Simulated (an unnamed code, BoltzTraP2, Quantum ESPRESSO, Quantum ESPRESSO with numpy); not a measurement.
# KF: band edges in two programs, part 2 of 4

Wanted: the same band-edge quantities of KF from two programs at one cell.

Quantum ESPRESSO 7.5 and the unnamed code; DFT LDA, scalar-relativistic, plane waves, GBRV ultrasoft pseudopotentials (the session's first sound run).

So far, gap on the ground-state mesh (eV): step 2 (ground state, Quantum ESPRESSO) 7.21.

### Step 3. Bands over the whole zone, Quantum ESPRESSO

Transport needs the bands over the whole zone. They are solved at fixed density on 22×22×22 points, with empty bands.

nscf.in

```
&control
  verbosity = 'high'
   calculation = 'nscf'
   prefix = 'x'
   outdir = './tmp'
   pseudo_dir = './pseudo'
/
&system
  nbnd = 16
   ibrav = 0
   nat = 2
   ntyp = 2
   ecutwfc = 45.0
   ecutrho = 270.0
   occupations = 'fixed'
/
&electrons
  diago_full_acc = .true.
  diago_thr_init = 1.0d-9
   conv_thr = 1.0d-12
   mixing_beta = 0.7
   electron_maxstep = 100
/
ATOMIC_SPECIES
 K      39.0983  K.upf
 F      18.9984  F.upf
CELL_PARAMETERS angstrom
     3.082856486    0.000000000    0.000000000
     0.000000000    3.082856486    0.000000000
     0.000000000    0.000000000    3.082856486
ATOMIC_POSITIONS crystal
 K      0.000000000   0.000000000   0.000000000
 F      0.500000000   0.500000000   0.500000000
K_POINTS automatic
 22 22 22 0 0 0
```

Command:

```console
$ OMP_NUM_THREADS=1 mpirun -n 4 pw.x -nk 4 -in nscf.in > nscf.out
```

The program printed:

```text
[banner, memory and clock lines left out]
Program PWSCF v.7.5

     Atomic positions and unit cell read from directory:
     ./tmp/x.save/

     Message from routine setup:
     using ibrav=0 with symmetry is DISCOURAGED, use correct ibrav instead

     G-vector sticks info

     bravais-lattice index     =            0
     lattice parameter (alat)  =       5.8258  a.u.
     unit-cell volume          =     197.7227 (a.u.)^3
     number of atoms/cell      =            2
     number of atomic types    =            2
     number of electrons       =        16.00
     number of Kohn-Sham states=           16
     kinetic-energy cutoff     =      45.0000  Ry
     charge density cutoff     =     270.0000  Ry
     Exchange-correlation=  SLA  PZ   NOGX NOGC
                           (   1   1   0   0   0   0   0)

     celldm(1)=   5.825754  celldm(2)=   0.000000  celldm(3)=   0.000000
     celldm(4)=   0.000000  celldm(5)=   0.000000  celldm(6)=   0.000000

     crystal axes: (cart. coord. in units of alat)
               a(1) = (   1.000000   0.000000   0.000000 )
               a(2) = (   0.000000   1.000000   0.000000 )
               a(3) = (   0.000000   0.000000   1.000000 )

     reciprocal axes: (cart. coord. in units 2 pi/alat)
               b(1) = (  1.000000  0.000000  0.000000 )
               b(2) = (  0.000000  1.000000  0.000000 )
               b(3) = (  0.000000  0.000000  1.000000 )

     PseudoPot. # 1 for K  read from file:
     ./pseudo/K.upf
     Pseudo is Ultrasoft + core correction, Zval =  9.0
     Using radial grid of  841 points,  6 beta functions with:
                l(1) =   0
                l(2) =   0
                l(3) =   1
                l(4) =   1
                l(5) =   2
                l(6) =   2
     Q(r) pseudized with  6 coefficients,  rinner =    1.500   1.500   1.500
                                                       1.500   1.500

     PseudoPot. # 2 for F  read from file:
     ./pseudo/F.upf
     Pseudo is Ultrasoft, Zval =  7.0
     Using radial grid of  799 points,  4 beta functions with:
                l(1) =   0
                l(2) =   0
                l(3) =   1
                l(4) =   1
     Q(r) pseudized with  8 coefficients,  rinner =    0.950   0.950   0.950

     atomic species   valence    mass     pseudopotential
     K                 9.00    39.09830     K ( 1.00)
     F                 7.00    18.99840     F ( 1.00)

     48 Sym. Ops., with inversion, found

   Cartesian axes

     site n.     atom                  positions (alat units)
         1        K      tau(   1) = (   0.0000000   0.0000000   0.0000000  )
         2        F      tau(   2) = (   0.5000000   0.5000000   0.5000000  )

   Crystallographic axes

     site n.     atom                  positions (cryst. coord.)
         1        K      tau(   1) = (  0.0000000  0.0000000  0.0000000  )
         2        F      tau(   2) = (  0.5000000  0.5000000  0.5000000  )

     number of k points=   364
                       cart. coord. in units 2pi/alat
        k(    1) = (   0.0000000   0.0000000   0.0000000), wk =   0.0001878
        k(    2) = (   0.0000000   0.0000000   0.0454545), wk =   0.0011270
        k(    3) = (   0.0000000   0.0000000   0.0909091), wk =   0.0011270
        k(    4) = (   0.0000000   0.0000000   0.1363636), wk =   0.0011270
        k(    5) = (   0.0000000   0.0000000   0.1818182), wk =   0.0011270
        k(    6) = (   0.0000000   0.0000000   0.2272727), wk =   0.0011270
        [...]

                       cryst. coord.
        k(    1) = (   0.0000000   0.0000000   0.0000000), wk =   0.0001878
        k(    2) = (   0.0000000   0.0000000   0.0454545), wk =   0.0011270
        k(    3) = (   0.0000000   0.0000000   0.0909091), wk =   0.0011270
        k(    4) = (   0.0000000   0.0000000   0.1363636), wk =   0.0011270
        k(    5) = (   0.0000000   0.0000000   0.1818182), wk =   0.0011270
        k(    6) = (   0.0000000   0.0000000   0.2272727), wk =   0.0011270
        [...]

     Dense  grid:    14795 G-vectors     FFT dimensions: (  32,  32,  32)

     Smooth grid:     8121 G-vectors     FFT dimensions: (  25,  25,  25)

     The potential is recalculated from file :
     ./tmp/x.save/charge-density

     Starting wfcs are   12 randomized atomic wfcs +    4 random wfcs

     Band Structure Calculation
     Davidson diagonalization with overlap

     Computing kpt #:     1  of    91 on this pool

     Computing kpt #:     2  of    91 on this pool

     Computing kpt #:     3  of    91 on this pool

     Computing kpt #:     4  of    91 on this pool

     Computing kpt #:     5  of    91 on this pool

     Computing kpt #:     6  of    91 on this pool

     Computing kpt #:     7  of    91 on this pool

     Computing kpt #:     8  of    91 on this pool

     Computing kpt #:     9  of    91 on this pool

     Computing kpt #:    10  of    91 on this pool

     Computing kpt #:    11  of    91 on this pool

     Computing kpt #:    12  of    91 on this pool

     Computing kpt #:    13  of    91 on this pool

     Computing kpt #:    14  of    91 on this pool

     Computing kpt #:    15  of    91 on this pool

     Computing kpt #:    16  of    91 on this pool

[...]
Computing kpt #:    84  of    91 on this pool

     Computing kpt #:    85  of    91 on this pool

     Computing kpt #:    86  of    91 on this pool

     Computing kpt #:    87  of    91 on this pool

     Computing kpt #:    88  of    91 on this pool

     Computing kpt #:    89  of    91 on this pool

     Computing kpt #:    90  of    91 on this pool

     Computing kpt #:    91  of    91 on this pool

     ethr =  1.00E-09,  avg # of iterations = 35.9

     End of band structure calculation

          k = 0.0000 0.0000 0.0000 (  1021 PWs)   bands (ev):

   -22.5305 -14.9164  -5.4692  -5.4692  -5.4692   3.7110   3.7110   3.7110
    10.9174  11.9704  11.9704  18.4522  18.4522  18.4522  26.6099  26.6099

          k = 0.0000 0.0000 0.0455 (  1021 PWs)   bands (ev):

   -22.5255 -14.9188  -5.4916  -5.4652  -5.4652   3.6725   3.7067   3.7067
    10.9845  11.9898  12.0349  18.4107  18.4107  18.4598  26.1161  26.3892

          k = 0.0000 0.0000 0.0909 (  1009 PWs)   bands (ev):

   -22.5109 -14.9257  -5.5560  -5.4535  -5.4535   3.5629   3.6940   3.6940
    11.1780  12.0472  12.2263  18.2941  18.2941  18.4824  25.5844  25.8302

          k = 0.0000 0.0000 0.1364 (  1005 PWs)   bands (ev):

   -22.4877 -14.9369  -5.6557  -5.4350  -5.4350   3.3973   3.6737   3.6737
    11.4762  12.1405  12.5357  18.1194  18.1194  18.5186  25.0317  25.1048

     [... levels at further points cut ...]
          k =-0.5000-0.5000-0.5000 (   968 PWs)   bands (ev):

   -21.8987 -14.6932  -6.3405  -6.3405  -6.3405   2.2857   2.2857   2.2857
    14.8163  14.8163  14.8163  20.3849  20.3849  20.4585  20.4585  20.4585

     highest occupied, lowest unoccupied level (ev):     3.7120   10.9174

     XML data file, pseudopotentials, collected wavefunctions
```

This step gave:

```yaml
gap_on_the_band_mesh: 7.205 eV
```

### Step 4. Effective masses, Quantum ESPRESSO

The curvature is taken from levels at small steps around each extremum, in 13 directions and at two step lengths.

bands.in, as its differences from nscf.in of step 3:

```diff
@@ -2,3 +2,3 @@
   verbosity = 'high'
-   calculation = 'nscf'
+   calculation = 'bands'
    prefix = 'x'
@@ -33,3 +33,12 @@
  F      0.500000000   0.500000000   0.500000000
-K_POINTS automatic
- 22 22 22 0 0 0
+K_POINTS crystal
+ 159
+   0.000000000  0.000000000  0.000000000 1
+   0.003925215  0.000000000  0.000000000 1
+   0.000000000  0.003925215  0.000000000 1
+   0.000000000  0.000000000  0.003925215 1
+   0.002775546  0.002775546  0.000000000 1
+   0.002775546 -0.002775546  0.000000000 1
+   0.002775546  0.000000000  0.002775546 1
+   0.002775546  0.000000000 -0.002775546 1
+      [... 151 more points cut here ...]
```

Command:

```console
$ OMP_NUM_THREADS=1 mpirun -n 4 pw.x -nk 4 -in bands.in > bands.out
```

The program printed:

```text
[banner, memory and clock lines left out]
Program PWSCF v.7.5

     Atomic positions and unit cell read from directory:
     ./tmp/x.save/

     Message from routine setup:
     using ibrav=0 with symmetry is DISCOURAGED, use correct ibrav instead

     G-vector sticks info

     bravais-lattice index     =            0
     lattice parameter (alat)  =       5.8258  a.u.
     unit-cell volume          =     197.7227 (a.u.)^3
     number of atoms/cell      =            2
     number of atomic types    =            2
     number of electrons       =        16.00
     number of Kohn-Sham states=           16
     kinetic-energy cutoff     =      45.0000  Ry
     charge density cutoff     =     270.0000  Ry
     Exchange-correlation=  SLA  PZ   NOGX NOGC
                           (   1   1   0   0   0   0   0)

     celldm(1)=   5.825754  celldm(2)=   0.000000  celldm(3)=   0.000000
     celldm(4)=   0.000000  celldm(5)=   0.000000  celldm(6)=   0.000000

     crystal axes: (cart. coord. in units of alat)
               a(1) = (   1.000000   0.000000   0.000000 )
               a(2) = (   0.000000   1.000000   0.000000 )
               a(3) = (   0.000000   0.000000   1.000000 )

     reciprocal axes: (cart. coord. in units 2 pi/alat)
               b(1) = (  1.000000  0.000000  0.000000 )
               b(2) = (  0.000000  1.000000  0.000000 )
               b(3) = (  0.000000  0.000000  1.000000 )

     PseudoPot. # 1 for K  read from file:
     ./pseudo/K.upf
     Pseudo is Ultrasoft + core correction, Zval =  9.0
     Using radial grid of  841 points,  6 beta functions with:
                l(1) =   0
                l(2) =   0
                l(3) =   1
                l(4) =   1
                l(5) =   2
                l(6) =   2
     Q(r) pseudized with  6 coefficients,  rinner =    1.500   1.500   1.500
                                                       1.500   1.500

     PseudoPot. # 2 for F  read from file:
     ./pseudo/F.upf
     Pseudo is Ultrasoft, Zval =  7.0
     Using radial grid of  799 points,  4 beta functions with:
                l(1) =   0
                l(2) =   0
                l(3) =   1
                l(4) =   1
     Q(r) pseudized with  8 coefficients,  rinner =    0.950   0.950   0.950

     atomic species   valence    mass     pseudopotential
     K                 9.00    39.09830     K ( 1.00)
     F                 7.00    18.99840     F ( 1.00)

     48 Sym. Ops., with inversion, found

   Cartesian axes

     site n.     atom                  positions (alat units)
         1        K      tau(   1) = (   0.0000000   0.0000000   0.0000000  )
         2        F      tau(   2) = (   0.5000000   0.5000000   0.5000000  )

   Crystallographic axes

     site n.     atom                  positions (cryst. coord.)
         1        K      tau(   1) = (  0.0000000  0.0000000  0.0000000  )
         2        F      tau(   2) = (  0.5000000  0.5000000  0.5000000  )

     number of k points=   159
                       cart. coord. in units 2pi/alat
        k(    1) = (   0.0000000   0.0000000   0.0000000), wk =   0.0125786
        k(    2) = (   0.0039252   0.0000000   0.0000000), wk =   0.0125786
        k(    3) = (   0.0000000   0.0039252   0.0000000), wk =   0.0125786
        k(    4) = (   0.0000000   0.0000000   0.0039252), wk =   0.0125786
        k(    5) = (   0.0027755   0.0027755   0.0000000), wk =   0.0125786
        k(    6) = (   0.0027755  -0.0027755   0.0000000), wk =   0.0125786
        [...]

                       cryst. coord.
        k(    1) = (   0.0000000   0.0000000   0.0000000), wk =   0.0125786
        k(    2) = (   0.0039252   0.0000000   0.0000000), wk =   0.0125786
        k(    3) = (   0.0000000   0.0039252   0.0000000), wk =   0.0125786
        k(    4) = (   0.0000000   0.0000000   0.0039252), wk =   0.0125786
        k(    5) = (   0.0027755   0.0027755   0.0000000), wk =   0.0125786
        k(    6) = (   0.0027755  -0.0027755   0.0000000), wk =   0.0125786
        [...]

     Dense  grid:    14795 G-vectors     FFT dimensions: (  32,  32,  32)

     Smooth grid:     8121 G-vectors     FFT dimensions: (  25,  25,  25)

     The potential is recalculated from file :
     ./tmp/x.save/charge-density

     Starting wfcs are   12 randomized atomic wfcs +    4 random wfcs

     Band Structure Calculation
     Davidson diagonalization with overlap

     Computing kpt #:     1  of    40 on this pool

     Computing kpt #:     2  of    40 on this pool

     Computing kpt #:     3  of    40 on this pool

     Computing kpt #:     4  of    40 on this pool

     Computing kpt #:     5  of    40 on this pool

     Computing kpt #:     6  of    40 on this pool

     Computing kpt #:     7  of    40 on this pool

     Computing kpt #:     8  of    40 on this pool

     Computing kpt #:     9  of    40 on this pool

     Computing kpt #:    10  of    40 on this pool

     Computing kpt #:    11  of    40 on this pool

     Computing kpt #:    12  of    40 on this pool

     Computing kpt #:    13  of    40 on this pool

     Computing kpt #:    14  of    40 on this pool

     Computing kpt #:    15  of    40 on this pool

     Computing kpt #:    16  of    40 on this pool

[...]
Computing kpt #:    33  of    40 on this pool

     Computing kpt #:    34  of    40 on this pool

     Computing kpt #:    35  of    40 on this pool

     Computing kpt #:    36  of    40 on this pool

     Computing kpt #:    37  of    40 on this pool

     Computing kpt #:    38  of    40 on this pool

     Computing kpt #:    39  of    40 on this pool

     Computing kpt #:    40  of    40 on this pool

     ethr =  1.00E-09,  avg # of iterations = 51.0

     End of band structure calculation

          k = 0.0000 0.0000 0.0000 (  1021 PWs)   bands (ev):

   -22.5305 -14.9164  -5.4692  -5.4692  -5.4692   3.7110   3.7110   3.7110
    10.9174  11.9704  11.9704  18.4522  18.4522  18.4522  26.6099  26.6099

          k = 0.0039 0.0000 0.0000 (  1021 PWs)   bands (ev):

   -22.5305 -14.9165  -5.4694  -5.4692  -5.4692   3.7107   3.7110   3.7110
    10.9179  11.9706  11.9709  18.4519  18.4519  18.4523  26.5801  26.6081

          k = 0.0000 0.0039 0.0000 (  1021 PWs)   bands (ev):

   -22.5305 -14.9165  -5.4694  -5.4692  -5.4692   3.7107   3.7110   3.7110
    10.9179  11.9706  11.9709  18.4519  18.4519  18.4523  26.5801  26.6081

          k = 0.0000 0.0000 0.0039 (  1021 PWs)   bands (ev):

   -22.5305 -14.9165  -5.4694  -5.4692  -5.4692   3.7107   3.7110   3.7110
    10.9179  11.9706  11.9709  18.4519  18.4519  18.4523  26.5801  26.6081

     [... levels at further points cut ...]
          k = 0.0085-0.0085-0.0085 (  1021 PWs)   bands (ev):

   -22.5300 -14.9167  -5.4701  -5.4701  -5.4690   3.7076   3.7102   3.7102
    10.9245  11.9748  11.9748  18.4486  18.4486  18.4514  26.5059  26.5059

     XML data file, pseudopotentials, collected wavefunctions
```

This step gave:

```yaml
gap: 7.205 eV
least_direct_gap_at_the_extrema: 7.206 eV
```

Principal masses from central differences at 0.008 and 0.03 1/Å; none where several bands meet, where no mass tensor could be fitted or where the gap at the point is too small for a parabola; 0.04 and 0.08 1/Å away from Γ, where the plane-wave count jumps with k. Band extrema:

| band | point | k1 | k2 | k3 | valleys in the zone | degeneracy | E - E_VBM (eV) | direct gap there (eV) | m1 (m_e) | m2 (m_e) | m3 (m_e) | DOS mass of one valley (m_e) | conductivity mass (m_e) | non-parabolicity (1/eV) |
| --- | --- | --- | --- | --- | --- | --- | --- | --- | --- | --- | --- | --- | --- | --- |
| conduction | Γ | 0 | 0 | 0 | 1 | 1 | 7.205 | 7.206 | 0.483 | 0.483 | 0.483 | 0.483 | 0.483 | - |
| valence | M | 0 | 0.5 | 0.5 | 3 | 1 | 0 | 8.732 | 0.935 | 6.71 | 6.71 | 3.48 | 2.19 | - |
| valence | Γ | 0 | 0 | 0 | 1 | 3 | -0.0011 | 7.206 | - | - | - | - | - | - |

Cartesian directions of the cell. Directional masses, by row:

| band | point | branch from the edge | offset from the edge (eV) | m along 100 (m_e) | m along 010 (m_e) | m along 001 (m_e) | m along 110 (m_e) | m along 101 (m_e) | m along 011 (m_e) | m along 111 (m_e) |
| --- | --- | --- | --- | --- | --- | --- | --- | --- | --- | --- |
| conduction | Γ | 1 | 0 | 0.483 | 0.483 | 0.483 | 0.483 | 0.483 | 0.483 | 0.483 |
| valence | M | 1 | 0 | 0.934 | 6.69 | 6.69 | 1.64 | 1.64 | 6.7 | 2.2 |
| valence | Γ | 1 | 0 | 7.53 | 7.53 | 7.53 | 7.54 | 7.54 | 7.54 | 4.22 |
| valence | Γ | 2 | 0 | 7.53 | 7.53 | 7.53 | 3.46 | 3.46 | 3.46 | 4.22 |
| valence | Γ | 3 | 0 | 0.841 | 0.841 | 0.841 | 0.968 | 0.968 | 0.968 | 1.02 |

The refined gap is 7.205 eV, within a few meV of the value on the ground-state mesh.

### Step 5. Transport from the interpolated bands, Quantum ESPRESSO

The bands are interpolated by star functions and summed on a fine mesh. With rigid bands and one relaxation time τ, the Seebeck coefficient is free of τ and the conductivities scale with it.

This step: DFT LDA, scalar-relativistic, plane waves, GBRV ultrasoft pseudopotentials (Quantum ESPRESSO with numpy post-processing).

This step gave:

```yaml
hole_density_of_states_mass_at_300_k: 15.1 m_e, all valleys
electron_density_of_states_mass_at_300_k: 0.487 m_e, all valleys; rough where light
gap_used: 7.205 eV
```

Mean of the diagonal. Table of Seebeck coefficient by n-type doping:

| n-type doping (cm^-3) | 300 K (μV/K) | 600 K (μV/K) | 900 K (μV/K) |
| --- | --- | --- | --- |
| 1.0e17 | -598 | -689 | -742 |
| 1.0e18 | -401 | -491 | -544 |
| 3.0e18 | -308 | -397 | -450 |
| 1.0e19 | -210 | -295 | -347 |
| 3.0e19 | -131 | -207 | -256 |
| 1.0e20 | -66.9 | -122 | -163 |
| 3.0e20 | -33.8 | -65.3 | -94.3 |
| 1.0e21 | -15.6 | -31 | -46.8 |

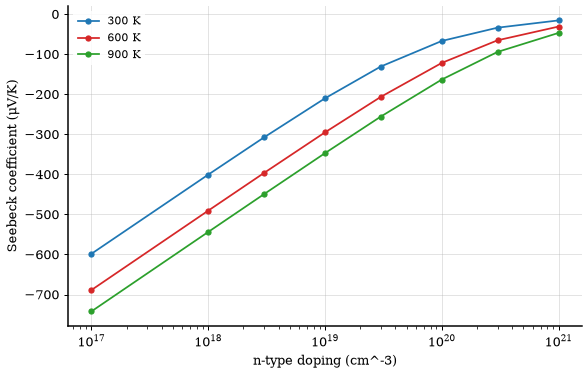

Seebeck coefficient against n-type doping.

Mean of the diagonal. Seebeck coefficient against p-type doping:

| p-type doping (cm^-3) | 300 K (μV/K) | 600 K (μV/K) | 900 K (μV/K) |
| --- | --- | --- | --- |
| 1.0e17 | 1046 | 1140 | 1181 |
| 1.0e18 | 847 | 942 | 982 |
| 3.0e18 | 752 | 847 | 888 |
| 1.0e19 | 649 | 743 | 784 |
| 3.0e19 | 554 | 648 | 689 |
| 1.0e20 | 451 | 545 | 586 |
| 3.0e20 | 358 | 451 | 491 |
| 1.0e21 | 259 | 348 | 388 |

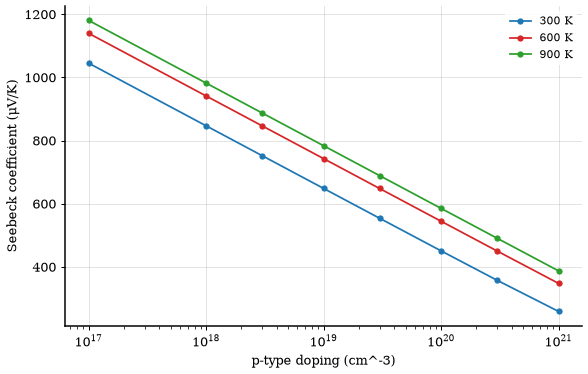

Seebeck coefficient against p-type doping.

Settings: bands on 22×22×22 points, 2324 star functions (5 a point), sums on 120×120×120; no shift of the gap.

(Continued in part 3 of 4.)

[Launcher and loader lines and one remark on files are left out of these logs.]

[Logs are printed without paths, hosts, clocks, repeated set-up lines and the standing remarks that a program may print on its own settings, such as how far it seeks lower states.]

[Hosts, paths, dates, database ids (printed as entryN), source tags and the programs' standing remarks are cut or masked in the printed files.]
